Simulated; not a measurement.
# The self-interstitial Ga_i (6-fold void) in AlGaN2 (P3m1) at charge +2, part 2 of 3

Wanted: the geometry of Ga_i (6-fold void) at charge +2 in AlGaN2 (P3m1), and the states that it brings. We take a cell of 72 host atoms with 1 Ga put in.

Plane-wave PAW DFT, PBEsol; relaxation and single points of a defect supercell at fixed charge in a uniform background.

So far: The structure; Relaxation, PBEsol.

### Step 2. Relaxation, PBEsol (continued)

Level of this step: plane-wave PAW DFT, PBEsol; relaxation of all atoms of a defect supercell at fixed charge in a uniform background.

Step by step:

| step | energy less that of the first step (eV) | largest force component (eV/Å) |
| --- | --- | --- |
| 1 | 0.0000 | 14.4085 |
| 2 | -8.7659 | 5.0400 |
| 3 | -12.0864 | 1.6314 |
| 4 | -12.6632 | 0.5457 |
| 5 | -12.9152 | 0.2594 |
| 6 | -12.9815 | 0.1705 |
| 7 | -12.9993 | 0.1677 |
| 8 | -13.0079 | 0.0742 |
| 9 | -13.0095 | 0.0298 |
| 10 | -13.0095 | 0.0482 |
| 11 | -13.0095 | 0.0298 |
| 12 | -13.0095 | 0.0484 |
| 13 | -13.0099 | 0.0104 |

Relaxation steps 10, 12 were tried and not accepted.

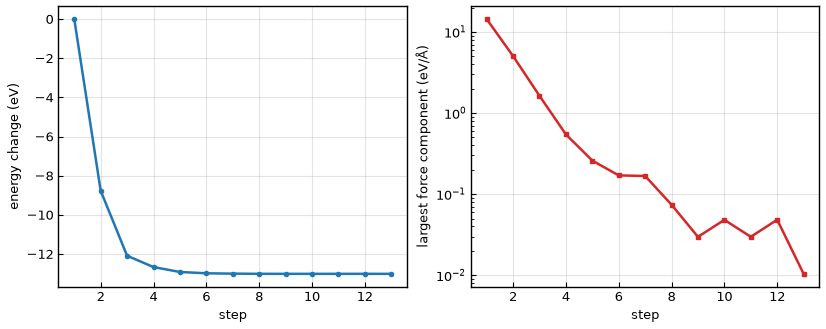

Energy and largest force along the relaxation.

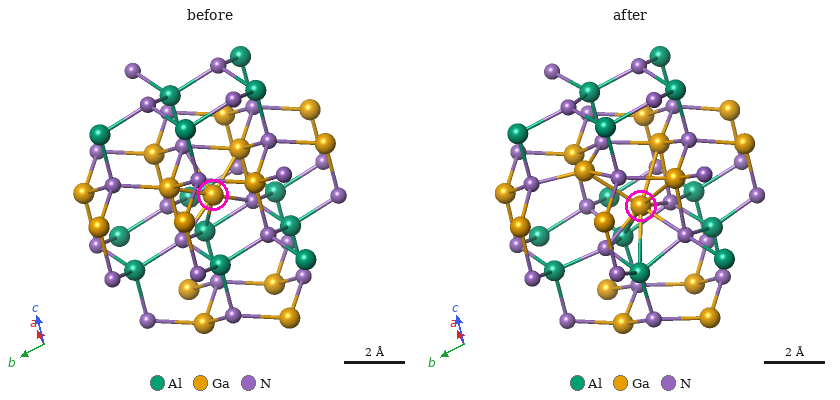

Before and after: the atoms that start within 5 Å of the centre. Ga73, which moves most, is ringed if it is among them.

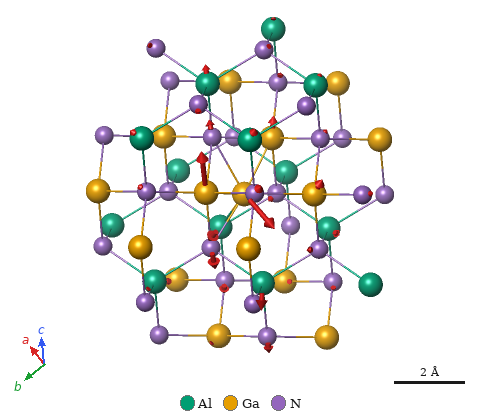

Displacements in the relaxation from the typed sites near the centre, exaggerated, the mean shift taken out; the longest in the cell stands for 0.72 Å.

The atoms that moved most (Å, from the sites as typed, ahead of the random displacement, the mean shift of all atoms taken out):

```csv
atom,dx,dy,dz,length
Ga73,-0.683,-0.127,-0.169,0.715
Ga10,0.004,0.013,0.654,0.654
N11,0.014,-0.035,-0.328,0.330
Al37,0.147,0.088,-0.239,0.294
Al13,-0.123,0.085,-0.239,0.282
Ga2,0.074,-0.062,0.178,0.202
Ga50,-0.061,-0.065,0.174,0.195
N40,0.041,0.008,-0.172,0.177
```

The largest force component ends at 0.0104 eV/Å, within the tolerance of 0.02 eV/Å. The energy fell by 13.01 eV, counted from the randomly displaced start.

Neighbours of Ga73 at the end:

| atom | distance (Å) |
| --- | --- |
| N11 | 1.888 |
| N3 | 2.061 |
| N51 | 2.063 |
| Ga10 | 2.383 |
| Ga2 | 2.448 |
| Ga50 | 2.453 |
| Al13 | 2.464 |
| Al37 | 2.466 |

### Step 3. Single point on the relaxed structure

The relaxed structure is kept and the sampling changed to a 2×2×2 shifted mesh. This run also reports how far each state near the gap is spread, and the spin density at the nuclei.

The sampling is now a 2×2×2 shifted mesh.

The input, qp2_M1.point/input.yaml:

```yaml
crystal:
  checkpoint: "../qp2_M1.relax.run"
  host: checkpoint
total_charge: 2
basis:
  ecutwfc: 420
  xc_grid: 2
hamiltonian:
  xc: pbesol
kpoints:
  mp_grid: { grid: [2, 2, 2], shift: [0.5, 0.5, 0.5] }
magnetization:
  spin_polarized: true
  initial_magnetization: 1
  spin_locking: { lock_magnetization: hard }
scf:
  occupations: { method: fermi_dirac, width: 0.01 }
  max_iter: 60
output:
  forces: true
  eigenvalues: true
  charged_corrections:
    epsilon: [5.11, 5.11, 5.28]
    static_epsilon: [9.11, 9.11, 10.27]
    defect_position: [0.209209, 0.271271, 0.152244]
  eigenstates: { localisation: true }
  populations: true
  efg: {}
checkpoint:
  read: "../qp2_M1.relax.run"
  write: "../qp2_M1.point.run"
  compress: false
  write_wavefunctions: false
  write_every: 100000
```

Run with:

```console
$ dft run input.yaml --threads 4 --pin off --max-ram 7536MiB --backend cpu --events-out ev --progress --plain --runs-dir out
```

Numbers of over 12 decimals in the logs are rounded to 6 here.

What it wrote:

```text
[...]
crystal.checkpoint: the structure is that of <dir>, a `relax` run, at its step 13: its result, under pbesol at a charge of 2 e; 73 atoms read, 0 with a starting moment; crystal.structure_sha256 for this input is
[...]
Crystal: 73 atoms, lattice volume = 786.622 Å³
Basis set: ecut = 420 eV, 15335 PW (Γ), exchange–correlation on 128×128×144 points (8 copies of the dense FFT grid, shifted against one another)
Bands: 313, of which v1, the nominal top of the filled ones, is band 240 counted from 1 (239 counted from 0)
Symmetry: 1 space group operations
[...]
k-points: 4 of 8 (time reversal used)
[...]
Stability of the state it starts from, as read at its close in the collinear treatment: not read negative (Ritz values of 1 − χ₀K, real part plus size of imaginary part, from 1.1 to 1.3, by its mixing steps under no symmetry); [...]
Starting moments: Σ|m| = 1 μB on 73 of 73 sites; this step starts from the density that it was given
[...]
iter 1 solved again at ethr=6.02e-6 eV; its pass at ethr=3.10e-3 eV (dr2=2.88e-2 eV) is discarded
[...]
SCF iter   8: F=-94275.373815 eV  HF=-94275.373815 eV  |F-HF|=2.71e-9  |Δ(HF+E_count)|=   1.32e-8  Δρ=6.82e-7 (↑6.74e-7 ↓6.82e-7)  dr2=1.10e-8  dr2_m=1.02e-10  M=1.000 μB ∫|m|=1.121 μB  ethr=2.09e-11  ⟨swp⟩=7.6  Hψ=7657  notcnv=0
SCF 1 converged in 8 iterations: F = -94275.373815 eV  dr2 = 1.10e-8
[...]
SCF converged after 8 iterations
[...]
Magnetization: 1.0000 μB (240.0000 up, 239.0000 down)
Absolute magnetization: 1.0911 μB (∫|ρ↑−ρ↓|, with the PAW one-centre terms)
[...]
Per-site moments (μB) at R_I (Å): [(0.000825071, 0.776831), (0.00228067, 0.768102), (0.041974, 0.813550), [... 70 left out ...]
Free energy (F): -94275.373815 eV
[...]
Internal energy: -94275.373815 eV  (E = F + TS)
E sigma→0 (E₀):  -94275.373815 eV
Fermi energy:    10.851024 (↑ 11.495341, ↓ 9.825287) eV
[...]
--- Forces (eV/Å), atoms counted from 1 ---
  atom   1  Al     0.02345100    -0.02394611     0.01059823
  atom   2  Ga     0.00538134    -0.00251756     0.01005068
  atom   3  N     -0.06949270     0.03509524    -0.02398673
  atom   4  N      0.00980887     0.02029479     0.00106016
  atom   5  Al     0.03429446    -0.00849685     0.01027126
  [... 4 atoms left out ...]
  atom  10  Ga     0.00748582     0.03671986     0.03994899
  atom  11  N     -0.03798172    -0.00915601    -0.05918671
  [... 24 atoms left out ...]
  atom  36  N     -0.00581567    -0.02929704     0.00250927
  atom  37  Al     0.01512548    -0.02378576     0.01819139
  [... 13 atoms left out ...]
  atom  51  N     -0.00178276     0.05558735     0.01834116
  [... 21 atoms left out ...]
  atom  73  Ga     0.00695897    -0.04182154    -0.00654868
  max |Σ_I F_I| component: 1.05e-4 eV/Å
--- PAW observables at the nuclei: V_zz in 10²¹ V/m², potentials from the cell's mean, atoms counted from 1 ---
  [... 2 lines on atoms farther from the defect left out ...]
  atom   2  Ga V_zz =   +11.153444   η = 0.6815   by run symmetry: allowed
            electrostatic potential = -4133.393725 V   contact ρ = 187031.280117 e/Å³   contact ρ_s (e/Å³): all electrons -0.274636, valence -0.269386
  atom   3  N  V_zz =    +1.981808   η = 0.8787   by run symmetry: allowed
[...]
atom   4  N  V_zz =    -1.955637   η = 0.7597   by run symmetry: allowed
[...]
atom   5  Al V_zz =    -2.350928   η = 0.9654   by run symmetry: allowed
[...]
atom  10  Ga V_zz =   +17.881185   η = 0.3097   by run symmetry: allowed
[...]
atom  11  N  V_zz =    +2.336146   η = 0.7789   by run symmetry: allowed
[...]
atom  36  N  V_zz =    -2.122311   η = 0.8927   by run symmetry: allowed
[...]
atom  37  Al V_zz =    -3.339913   η = 0.7059   by run symmetry: allowed
[...]
atom  51  N  V_zz =    +1.976748   η = 0.9025   by run symmetry: allowed
[...]
atom  73  Ga V_zz =    -8.079344   η = 0.6617   by run symmetry: allowed
[...]
F Makov-Payne    = n/a  (the rows are of the electrons' constant alone; dft place-levels tells what screens the charge)
[...]
--- Band table (eV; the first three rows and the last of 8) ---
[...]
[... further k-points left out ...]
--- Löwdin populations: 73 sites ---
  site symbol       q [e]    m [muB]
     0     Al      1.8801     0.0014
     1     Ga     12.2503     0.0014
     2      N      5.8446     0.0504
     3      N      5.7618     0.0491
     4     Al      1.8773    -0.0017
  [... 4 atoms left out ...]
     9     Ga     12.2730     0.0267
    10      N      5.8730     0.1119
  [... 24 atoms left out ...]
    35      N      5.7511     0.1248
    36     Al      1.8658    -0.0021
  [... 13 atoms left out ...]
    50      N      5.8451     0.0508
  [... 21 atoms left out ...]
    72     Ga     12.5179     0.3264
  spilling = 0.003890 (of n_electrons = 479.000000)
```

It took 3.1 min on 4 threads of Arm Neoverse V1, shared host; peak memory 4.9 GiB; 12 min of CPU time.

Reading the cycles: dr2 is the Hartree energy of the density residual (eV), the measure of convergence; HF is the Harris–Foulkes estimate of the energy, which meets the free energy F at convergence.

Under PBEsol at a 2×2×2 shifted mesh the largest force component on this structure is 0.07 eV/Å.

States next to the filling edge at the first k-point, on the run's own zero (eigenstates.tsv). The participation number counts the atoms that a state is spread over, of 73; bands count from 0.

```
spin  band  energy (eV)  occupation  participation  largest share on  share
down   233        8.096        1.00           38.6               N16   0.05
down   234        8.154        1.00           29.7               N20   0.08
down   235        8.231        1.00           38.3               N40   0.06
down   236        8.248        1.00           38.7               N60   0.05
down   237        8.351        1.00           37.7               N24   0.05
down   238        8.456        1.00           36.6               N72   0.05
down   239       11.125        0.00            8.6              Ga73   0.27
down   240       12.706        0.00           35.5              Ga10   0.09
down   241       13.011        0.00           59.1              Ga10   0.04
down   242       13.066        0.00           43.1                N3   0.06
down   243       13.451        0.00           46.0              Ga50   0.06
  up   234        8.133        1.00           27.7               N68   0.08
  up   235        8.207        1.00           39.9               N40   0.06
  up   236        8.224        1.00           38.0               N60   0.05
  up   237        8.334        1.00           37.2               N24   0.06
  up   238        8.443        1.00           34.8               N72   0.06
  up   239       10.659        1.00            8.5              Ga73   0.27
  up   240       12.605        0.00           27.2              Ga10   0.11
  up   241       12.967        0.00           55.4              Ga10   0.04
  up   242       13.000        0.00           46.6              Ga73   0.06
  up   243       13.417        0.00           45.4              Ga50   0.06
  up   244       13.491        0.00           54.1              Ga10   0.05
```

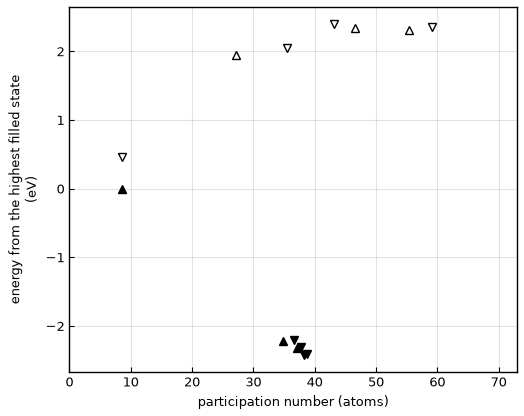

States next to the filling edge at the first k-point: energy against spread. Filled marks are occupied, open marks empty; triangles up and down are the spins.

Under PBEsol at the first k-point of a 2×2×2 shifted mesh, the highest filled state is spin up, spread over 9 of 73 atoms, and the lowest empty one, 0.47 eV above it, is spin down, spread over 9 of 73 atoms.

Löwdin populations of the atoms near the centre, and their excess over far atoms of the same element, which can also hold differences between inequivalent host sites (the log counts sites from 0):

```
atom  distance from the centre (Å)  electrons  excess
Ga73                          0.71     12.518   0.273
  N3                          1.80      5.845  -0.006
 N11                          2.02      5.873   0.023
 Ga2                          2.03     12.250   0.006
 N36                          2.08      5.751  -0.099
Al37                          2.15      1.866  -0.018
Ga10                          2.28     12.273   0.028
 N51                          2.72      5.845  -0.005
```

The largest moments in the atoms' spheres: N12 0.10, N36 0.10, Ga73 0.09, N11 0.09, N51 0.04, N3 0.04 μB.

Contact couplings A = (2/3) μ0 ge μB gN μN ρs / (2S h), for each element's most abundant magnetic isotope:

```csv
atom,isotope,distance from the centre (Å),contact spin density (e/Å³),A (MHz)
Ga73,69Ga,0.71,23.7,3770.9
Ga50,69Ga,2.94,-0.281,-44.8
Ga2,69Ga,2.03,-0.275,-43.8
Ga10,69Ga,2.28,-0.215,-34.3
N36,14N,2.08,0.681,32.6
N12,14N,2.99,0.671,32.1
N11,14N,2.02,0.461,22.1
Al53,27Al,4.69,0.112,19.3
Al29,27Al,3.66,0.112,19.3
N51,14N,2.72,0.399,19.1
```

(Continued in part 3 of 3.)

[Logs are printed without paths, hosts, clocks, repeated set-up lines and the standing remarks that a program may print on its own settings, such as how far it seeks lower states.]

[Hosts, paths, dates, database ids (printed as entryN), source tags and the programs' standing remarks are cut or masked in the printed files.]

[A defect's name tells the site on which it was built; relaxed atoms can leave that site.]

[For some hosts the program warned that the k-mesh of the response run may be too coarse for force constants and the static dielectric constant; such warnings are not shown here.]
